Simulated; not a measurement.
Pb

Input

```
crystal:
  lattice:
    - [-1.9796595667, 1.9796595667, 1.9796595667]
    - [1.9796595667, -1.9796595667, 1.9796595667]
    - [1.9796595667, 1.9796595667, -1.9796595667]
  atoms:
    - { symbol: Pb, position: [0.0, 0.0, 0.0] }
kpoints:
  mp_grid: { grid: [13, 13, 13] }
  band_path:
    path:
      - [0.0, 0.0, 0.0]
      - [0.5, -0.5, 0.5]
      - [0.0, 0.0, 0.5]
      - [0.0, 0.0, 0.0]
      - [0.25, 0.25, 0.25]
      - [0.5, -0.5, 0.5]
      - [0.25, 0.25, 0.25]
      - [0.0, 0.0, 0.5]
    npoints: 5
scf:
  occupations: { method: fermi_dirac, width: 0.08 }
hamiltonian:
  xc: r2scan
  pseudopotentials: { kind: paw }
output:
  forces: true
  stress: true
  eigenvalues: true
  efg: { contact_densities: true }
  write_density: true
  write_potential: true
  elf: true
  volumetric_format: npy
```

Launched as:

```sh
dft run input.yaml --threads 1 --pin off --max-ram 2048MiB --backend cpu --events-out ev --progress --plain --runs-dir out
```

Below, planes, directions and counts refer to the conventional cell (a = 3.96 Å, b = 3.96 Å, c = 3.96 Å, α = 90.00°, β = 90.00°, γ = 90.00°).

Space group Im-3m; a structure from a database of computed crystals, not necessarily the ambient phase.

All numbers below come from an electronic-structure code, DFT, r2SCAN, PAW with the program's default frozen-core files, scalar-relativistic.

**What can the converged valence pseudo-density and electron localisation function tell about the bonding?**

Pb–Pb (3.43 Å): ρ at the midpoint is about 0.14 e/Å³; the ELF is about 0.25 at the midpoint: no shared electron pair shows on this line.

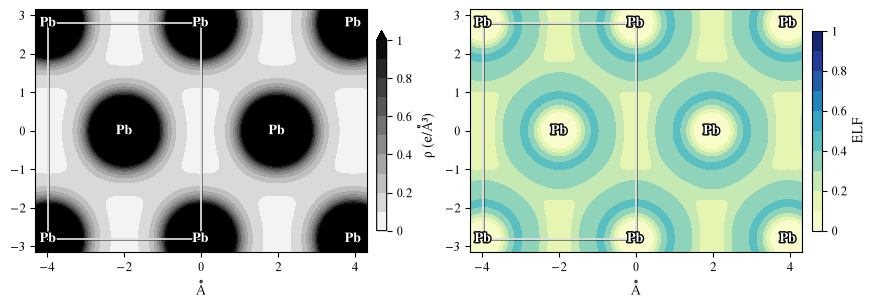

Computed valence pseudo-density and electron localisation function on the (011̄) plane of the conventional cell, in this order. 

In a PAW calculation such maps are meaningful between the atoms, not at the nuclei.

Time and hardware: the run behind this needed 7 s of wall time on one thread of Arm Neoverse V2. The host was shared with other jobs. The program was a development build.
